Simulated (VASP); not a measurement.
# Native point defects of MoS2, part 13 of 23

Aim: formation energies of the vacancies and antisites of MoS2, in the two limits of its composition. The start is a cell from a database of measured crystal structures.

VASP 6.6.1, plane waves and PAW; the level of theory is named at each step.

So far, formation energy of the neutral defect (eV): step 13 (energies of this defect, 53 atoms, defect vacancy, element …) 7.08.

The database entry behind the starting cell differs from later determinations by our own check (about 0.3 % long), so it need not match the best structure at ambient conditions.

### Step 16. Partial density of one level, 53 atoms, charge 1, defect S vacancy

Level of this step: PBE, spin-polarised, with small moments to start from; plane waves and PAW (Mo, S) (VASP).

A level inside the host's gap should belong to the defect; its partial density shows whether it is localised there.

Input file INCAR:

```
SYSTEM = Mo18S35
PREC = Normal
ENCUT = 300
EDIFF = 1E-05
NELM = 120
ISMEAR = 0
SIGMA = 0.05
LREAL = Auto
ALGO = Fast
GGA = PE
NELECT = 317
NBANDS = 200
ISPIN = 2
MAGMOM = 0 0 0 0 0 0 0 0 0 0.6 0 0.6 0.6 0 0 0 0 0 0.6 0 0 0 0 0 0 0 0 0 0 0 0 0 0 0 0 0 0 0 0 0 0 0 0 0 0 0 0 0 0 0 0 0 0
LASPH = .TRUE.
LMAXMIX = 4
LWAVE = .FALSE.
LCHARG = .FALSE.
ISYM = 0
ISTART = 1
LPARD = .TRUE.
IBAND = 161
KPUSE = 1
LSEPB = .FALSE.
LSEPK = .FALSE.
```

Input file POSCAR:

```
Mo18S35
1.0
    9.5509891260      0.0000000000      0.0000000000
   -4.7754945630      8.2713992145      0.0000000000
    0.0000000000      0.0000000000     13.7636035293
Mo S
18 35
Direct
    0.2221840537      0.1110876292      0.7500420063
    0.2221487427      0.4442837902      0.7499763979
    0.2221507186      0.7778557172      0.7499743055
    0.5555332683      0.1110858388      0.7499807888
    0.5555320004      0.4444409454      0.7499794689
    0.5556944397      0.7778431761      0.7499341506
    0.8888910912      0.1110702644      0.7499923103
    0.8888803369      0.4444360912      0.7499587896
    0.8888918615      0.7778118245      0.7499919022
    0.1126494347      0.2204485618      0.2476678460
    0.1116209048      0.5554015936      0.2520425215
    0.1126541663      0.8914048826      0.2476484064
    0.4416615737      0.2204110613      0.2475279087
    0.4427694163      0.5516541827      0.2492305422
    0.4427492404      0.8902793561      0.2492663554
    0.7776281285      0.2213693064      0.2521722683
    0.7777358317      0.5554305847      0.2522267823
    0.7816509176      0.8903741766      0.2493165331
    0.2229121583      0.4376565924      0.3629115477
    0.2228746598      0.7843606311      0.3629477061
    0.5484491578      0.1101028787      0.3629527586
    0.5484616705      0.4375673299      0.3629680731
    0.5558186050      0.7774335677      0.3614193341
    0.8955068139      0.1101999646      0.3630197530
    0.8889941479      0.4440332234      0.3652306122
    0.8954558466      0.7844687238      0.3631130132
    0.1110582327      0.2221052130      0.8634551942
    0.1111266861      0.5555584967      0.8633594484
    0.1110631024      0.8889485196      0.8634533010
    0.4443746835      0.2221825038      0.8634376953
    0.4444406681      0.5556041184      0.8633520022
    0.4444398774      0.8888296854      0.8633487499
    0.7777883024      0.2221935901      0.8634261772
    0.7777898696      0.5555920008      0.8634150389
    0.7778299576      0.8889109726      0.8634288881
    0.2222415555      0.1107572961      0.1356910612
    0.2192355253      0.4422327364      0.1360039424
    0.2192315041      0.7763071047      0.1360284695
    0.5569397391      0.1138161276      0.1360219436
    0.5571002980      0.4423652903      0.1359999455
    0.5559306355      0.7775223281      0.1371344308
    0.8908714785      0.1138678627      0.1360773834
    0.8889046612      0.4439981952      0.1397259363
    0.8909305991      0.7761291082      0.1360350046
    0.1110513511      0.2220710148      0.6365306452
    0.1111445030      0.5555664373      0.6365579478
    0.1110534531      0.8889732520      0.6365283333
    0.4443246242      0.2221579002      0.6365508018
    0.4444042480      0.5555146778      0.6365348562
    0.4444038375      0.8888828148      0.6365326573
    0.7777891388      0.2221530275      0.6365367020
    0.7777871637      0.5556292344      0.6365368065
    0.7779312074      0.8889607075      0.6364920752
```

Input file KPOINTS:

```
Automatic mesh
0
Gamma
2 2 1
0 0 0
```

The projector-augmented-wave data sets are Mo and S (PBE family, release 64).

The run starts from files that an earlier step left in the folder.

Command:

```sh
mpirun -np 8 vasp_std
```

What it wrote:

```text
[banner, memory and clock lines left out]
running    8 mpi-ranks, on    1 nodes
 distrk:  each k-point on    8 cores,    1 groups
 distr:  one band on    1 cores,    8 groups

 POSCAR found type information on POSCAR MoS
 POSCAR found :  2 types and      53 ions
|                                                                             |
|           W    W    AA    RRRRR   N    N  II  N    N   GGGG   !!!           |
|           W    W   A  A   R    R  NN   N  II  NN   N  G    G  !!!           |
|           W    W  A    A  R    R  N N  N  II  N N  N  G       !!!           |
|           W WW W  AAAAAA  RRRRR   N  N N  II  N  N N  G  GGG   !            |
|           WW  WW  A    A  R   R   N   NN  II  N   NN  G    G                |
|           W    W  A    A  R    R  N    N  II  N    N   GGGG   !!!           |
|                                                                             |
|     For optimal performance we recommend to set                             |
|       NCORE = 2 up to number-of-cores-per-socket                            |
|     NCORE specifies how many cores store one orbital (NPAR=cpu/NCORE).      |
|     This setting can greatly improve the performance of VASP for DFT.       |
|     The default, NCORE=1 might be grossly inefficient on modern             |
|     multi-core architectures or massively parallel machines. Do your        |
|     Unfortunately you need to use the default for GW and RPA                |
|     calculations (for HF NCORE is supported but not extensively tested      |
|     yet).                                                                   |
|                                                                             |

 LDA part: xc-table for (Slater+PW92), standard interpolation
 found WAVECAR, reading the header
 POSCAR, INCAR and KPOINTS ok, starting setup
 FFT: planning ... GRIDC
 FFT: planning ... GRID_SOFT
 FFT: planning ... GRID
 reading WAVECAR
 the WAVECAR file was read successfully
Calculating partial charge density.
NBMOD not found, set to   1
Use   1 KPOINTS:           1

*****************************************************
* Parameters from pardens
*****************************************************

NBMOD is set to   1
Selected bands:   161
Selected     1 kpoints to calculate charge density.
Selected k-points:     1
Calculating partial charge density only with a part of the kpoint set.
This may change the weights of the k-points.
So I hope you know, what you are doing.
k-point no.    1; bands inside the range    1
 161
Finished calculating partial charge density.
VASP will stop now.
```

It took 3.8 s on 8 MPI ranks of Intel Xeon 6975P-C (Granite Rapids), shared host.

Parts of OUTCAR (step 16):

```text
NELECT = 317

 ion  position               nearest neighbor table
   1  0.222  0.111  0.750-  29 2.41  27 2.41  30 2.41  48 2.41  45 2.41  47 2.41   2 3.18   3 3.18
                             9 3.18   7 3.18   4 3.18   5 3.18
   2  0.222  0.444  0.750-  31 2.41  28 2.41  45 2.41  27 2.41  46 2.41  49 2.41   1 3.18   7 3.18
                             5 3.18   8 3.18   6 3.19   3 3.19
   3  0.222  0.778  0.750-  32 2.41  28 2.41  47 2.41  29 2.41  50 2.41  46 2.41   1 3.18   9 3.18
                             4 3.18   8 3.18   6 3.19   2 3.19
   4  0.556  0.111  0.750-  32 2.41  50 2.41  51 2.41  33 2.41  48 2.41  30 2.41   3 3.18   6 3.18
                             8 3.18   1 3.18   5 3.18   7 3.18
   5  0.556  0.444  0.750-  31 2.41  49 2.41  34 2.41  52 2.41  48 2.41  30 2.41   2 3.18   6 3.18
                             1 3.18   8 3.18   4 3.18   9 3.18
   6  0.556  0.778  0.750-  32 2.41  31 2.41  35 2.41  53 2.41  49 2.41  50 2.41   7 3.18   9 3.18
                             5 3.18   4 3.18   3 3.19   2 3.19
   7  0.889  0.111  0.750-  35 2.41  45 2.41  53 2.41  27 2.41  51 2.41  33 2.41   6 3.18   2 3.18
                             9 3.18   1 3.18   4 3.18   8 3.18
   8  0.889  0.444  0.750-  28 2.41  46 2.41  51 2.41  52 2.41  34 2.41  33 2.41   2 3.18   3 3.18
                             4 3.18   5 3.18   9 3.18   7 3.18
   9  0.889  0.778  0.750-  35 2.41  53 2.41  47 2.41  34 2.41  29 2.41  52 2.41   6 3.18   3 3.18
                             7 3.18   1 3.18   5 3.18   8 3.18
  10  0.113  0.220  0.248-  36 2.38  42 2.39  37 2.39  19 2.40  24 2.40  13 3.14  12 3.14  18 3.16
                            14 3.16  11 3.20  16 3.20
  11  0.112  0.555  0.252-  43 2.40  25 2.41  37 2.43  38 2.43  20 2.43  19 2.43  15 3.18  14 3.18
                            17 3.19  16 3.19  10 3.20  12 3.20
  12  0.113  0.891  0.248-  36 2.38  38 2.39  44 2.39  20 2.40  26 2.40  13 3.14  10 3.14  18 3.16
                            15 3.16  17 3.20  11 3.20
  13  0.442  0.220  0.248-  36 2.38  39 2.39  40 2.39  21 2.40  22 2.40  12 3.14  10 3.14  15 3.16
[...]
52  0.778  0.556  0.637-   9 2.41   5 2.41   8 2.41
  53  0.778  0.889  0.636-   9 2.41   7 2.41   6 2.41

[... 5 parts as in an earlier step ...]

[... 1 further part left out ...]
```

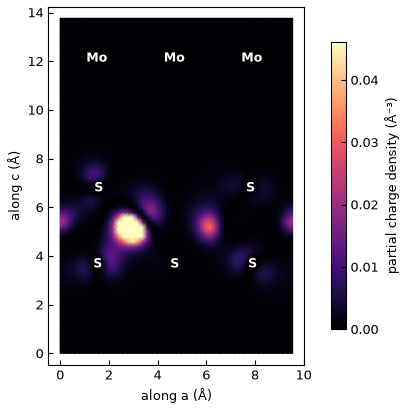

Partial charge density in the ac plane at fractional y = 0.111, through the centre, with atoms of Mo and S within 0.45 Å of it. It is the smooth field of the valence electrons, not physical close to the nuclei.

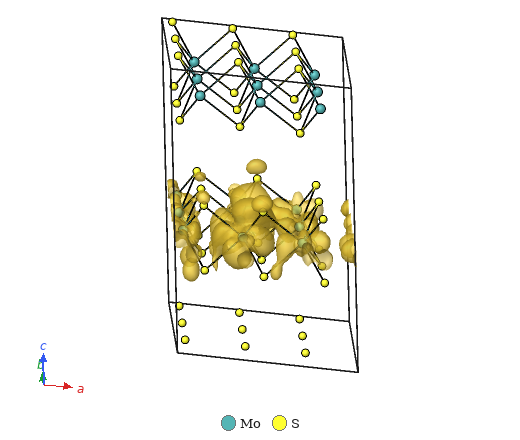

Surface of partial charge density = 0.011 Å⁻³, which holds about 70 % of the integral of its size. Bonds to atoms that aren't drawn are left out.

### Step 17. The defect cell, 53 atoms, charge 2, defect S vacancy

This step: PBE, no spin polarisation; plane waves and PAW (Mo, S) (VASP 6.6.1).

This cell carries charge +2, set by NELECT and balanced by a uniform background.

Input file INCAR:

```
SYSTEM = Mo18S35
PREC = Normal
ENCUT = 300
EDIFF = 1E-05
NELM = 120
ISMEAR = 0
SIGMA = 0.05
LREAL = Auto
ALGO = Fast
GGA = PE
NELECT = 316
NBANDS = 200
LASPH = .TRUE.
LORBIT = 11
LWAVE = True
LCHARG = .FALSE.
NCORE = 8
IBRION = 2
NSW = 50
ISIF = 2
EDIFFG = -0.03
POTIM = 0.4
MAXMIX = 40
ISYM = 0
```

Input file POSCAR:

```
Mo18S35
1.0
    9.5509891260      0.0000000000      0.0000000000
   -4.7754945630      8.2713992145      0.0000000000
    0.0000000000      0.0000000000     13.7636035293
Mo S
18 35
Direct
    0.2222222200      0.1111111100      0.7500000000
    0.2222222200      0.4444444400      0.7500000000
    0.2222222200      0.7777777800      0.7500000000
    0.5555555600      0.1111111100      0.7500000000
    0.5555555600      0.4444444400      0.7500000000
    0.5555555600      0.7777777800      0.7500000000
    0.8888888900      0.1111111100      0.7500000000
    0.8888888900      0.4444444400      0.7500000000
    0.8888888900      0.7777777800      0.7500000000
    0.1028284500      0.2159497200      0.2467199800
    0.1111111100      0.5555555600      0.2500000000
    0.1137621600      0.8896526200      0.2506191100
    0.4454861500      0.2253720900      0.2475376000
    0.4444444400      0.5555555600      0.2500000000
    0.4444444400      0.8888888900      0.2500000000
    0.7777777800      0.2222222200      0.2500000000
    0.7777777800      0.5555555600      0.2500000000
    0.7777777800      0.8888888900      0.2500000000
    0.2243113200      0.4480703200      0.3687446500
    0.2225741900      0.7767608400      0.3618875700
    0.5572343800      0.1103975800      0.3631785900
    0.5564034600      0.4468014900      0.3612439400
    0.5555555600      0.7777777800      0.3635682000
    0.8918592400      0.1165882500      0.3635486800
    0.8888888900      0.4444444400      0.3635682000
    0.8833443900      0.7745676800      0.3674191800
    0.1111111100      0.2222222200      0.8635682000
    0.1111111100      0.5555555600      0.8635682000
    0.1111111100      0.8888888900      0.8635682000
    0.4444444400      0.2222222200      0.8635682000
    0.4444444400      0.5555555600      0.8635682000
    0.4444444400      0.8888888900      0.8635682000
    0.7777777800      0.2222222200      0.8635682000
    0.7777777800      0.5555555600      0.8635682000
    0.7777777800      0.8888888900      0.8635682000
    0.2305187300      0.1122669600      0.1354371500
    0.2222222200      0.4444444400      0.1364318000
    0.2222222200      0.7777777800      0.1364318000
    0.5555555600      0.1111111100      0.1364318000
    0.5555555600      0.4444444400      0.1364318000
    0.5555555600      0.7777777800      0.1364318000
    0.8888888900      0.1111111100      0.1364318000
    0.8888888900      0.4444444400      0.1364318000
    0.8888888900      0.7777777800      0.1364318000
    0.1111111100      0.2222222200      0.6364318000
    0.1111111100      0.5555555600      0.6364318000
    0.1111111100      0.8888888900      0.6364318000
    0.4444444400      0.2222222200      0.6364318000
    0.4444444400      0.5555555600      0.6364318000
    0.4444444400      0.8888888900      0.6364318000
    0.7777777800      0.2222222200      0.6364318000
    0.7777777800      0.5555555600      0.6364318000
    0.7777777800      0.8888888900      0.6364318000
```

KPOINTS is that of step 16.

Command:

```sh
mpirun -np 8 vasp_std
```

What it wrote:

```text
[... set-up lines as in an earlier step ...]
 entering main loop
       N       E                     dE             d eps       ncg     rms          rms(c)
DAV:   1     0.128784279443E+04    0.12878E+04   -0.10118E+05  1624   0.890E+02
DAV:   2    -0.281451985998E+03   -0.15693E+04   -0.14963E+04  2008   0.222E+02
DAV:   3    -0.416624108078E+03   -0.13517E+03   -0.13355E+03  1984   0.652E+01
DAV:   4    -0.422142480811E+03   -0.55184E+01   -0.54893E+01  2312   0.135E+01
DAV:   5    -0.422257422049E+03   -0.11494E+00   -0.11463E+00  2104   0.211E+00BRMIX: very serious problems
 the old and the new charge density differ
 old charge density:   318.00000 new  316.00000
    0.107E+02
RMM:   6    -0.397939111980E+03    0.24318E+02   -0.17477E+02  1717   0.186E+01    0.342E+01
RMM:   7    -0.393542083988E+03    0.43970E+01   -0.29130E+01  1601   0.993E+00    0.263E+01
RMM:   8    -0.394783463920E+03   -0.12414E+01   -0.18633E+01  1639   0.664E+00    0.897E+00
RMM:   9    -0.392603837027E+03    0.21796E+01   -0.47524E+00  1652   0.393E+00    0.262E+00
[...]
RMM:  18    -0.392558214853E+03    0.19606E-04   -0.17539E-04  1681   0.215E-02    0.327E-02
RMM:  19    -0.392558210056E+03    0.47970E-05   -0.48780E-05  1233   0.104E-02
   1 F= -.39255821E+03 E0= -.39254074E+03  d E =-.392558E+03
[... from here on, the cycles between the ionic steps are left out ...]
   2 F= -.39287726E+03 E0= -.39286104E+03  d E =-.319053E+00
   3 F= -.39289556E+03 E0= -.39287955E+03  d E =-.337354E+00
   4 F= -.39296394E+03 E0= -.39294815E+03  d E =-.683789E-01
   5 F= -.39297077E+03 E0= -.39295507E+03  d E =-.752069E-01
   6 F= -.39298333E+03 E0= -.39296792E+03  d E =-.125627E-01
   7 F= -.39298336E+03 E0= -.39296794E+03  d E =-.125933E-01
   8 F= -.39298879E+03 E0= -.39297337E+03  d E =-.542856E-02
   9 F= -.39299094E+03 E0= -.39297554E+03  d E =-.757332E-02
  10 F= -.39299464E+03 E0= -.39297931E+03  d E =-.370193E-02
  11 F= -.39299482E+03 E0= -.39297950E+03  d E =-.388048E-02
  12 F= -.39299624E+03 E0= -.39298095E+03  d E =-.142635E-02
  13 F= -.39299646E+03 E0= -.39298114E+03  d E =-.163902E-02
  14 F= -.39299727E+03 E0= -.39298195E+03  d E =-.809610E-03
 trial-energy change:   -0.000810  1 .order   -0.000808   -0.001724    0.000108
 step:   1.3287(harm=  1.3287)  dis= 0.00410  next Energy=  -392.997268 (dE=-0.811E-03)
 reached required accuracy - stopping structural energy minimisation
 writing wavefunctions
```

Elapsed: 3.1 min, on 8 MPI ranks; peak memory 1.2 GiB.

Parts of OUTCAR (step 17):

```text
  Total      -25.0978865    -25.0790954    -22.0187967     -0.0468224      0.0329188      0.0306154
  in kB      -36.9818171    -36.9541283    -32.4447684     -0.0689930      0.0485059      0.0451118
  external PRESSURE =     -35.4602379 kB  Pullay stress =       0.0000000 kB

 POSITION                                       TOTAL-FORCE (eV/Angst)
 -----------------------------------------------------------------------------------
      1.59158      0.91885     10.32479         0.000377     -0.000253     -0.016914
     -0.00006      3.67476     10.32397        -0.000106     -0.000238     -0.014994
     -1.59305      6.43386     10.32394         0.000060      0.000232     -0.014788
      4.77545      0.91902     10.32402        -0.000241     -0.000628     -0.015599
      3.18368      3.67604     10.32397        -0.000602      0.000374     -0.015053
      1.59283      6.43382     10.32386         0.001155      0.000672     -0.014209
      7.95949      0.91877     10.32421        -0.000922      0.001218     -0.014721
      6.36722      3.67605     10.32322         0.001127      0.000471     -0.015308
      4.77548      6.43363     10.32417         0.000328     -0.001495     -0.014202
     -0.00283      1.84187      3.41050         0.009752      0.009670      0.005748
     -1.58553      4.59997      3.47381        -0.016336     -0.008949      0.014239
     -3.18136      7.35020      3.41180        -0.014299      0.001672      0.017492
      3.18775      1.84233      3.40824         0.003655     -0.015872      0.007563
      1.59313      4.56513      3.42672        -0.001078      0.002022     -0.006768
[...]
-----------------------------------------------------------------------------------
    total drift:                               -0.010186     -0.002285     -0.003412

  FREE ENERGIE OF THE ION-ELECTRON SYSTEM (eV)
  ---------------------------------------------------
  free  energy   TOTEN  =      -392.9972666337 eV

  energy  without entropy=     -392.9666406832  energy(sigma->0) =     -392.98195366

[... 3 parts as in an earlier step ...]

[... 1 further part left out ...]
[key lines of the parts left out:]
E-fermi :   3.6485
```

The run ended after 14 ionic steps, 0.439 eV below its first step, once the forces on the free atoms met EDIFFG = -0.03.

The 3 first neighbours (Mo) lie 2.41 Å from the site in the perfect crystal and 2.44 Å on average after the relaxation (+1.0 %).

Levels at the Fermi energy are partly filled: the carrier is shared among close levels or spread over a band.

(Part 13 of 23 ends here.)

[Lines on the potential files, build, host, timing and source positions are cut from VASP's logs without a mark.]

[Logs are printed without paths, hosts, clocks, repeated set-up lines and the standing remarks that a program may print on its own settings, such as how far it seeks lower states.]

[Hosts, paths, dates, database ids (printed as entryN), source tags and the programs' standing remarks are cut or masked in the printed files.]

[Runs that stopped without an error message from VASP are left out.]

[In band tables of VASP the shares of atoms and orbitals are scaled to a sum of 1 inside the atoms' spheres.]
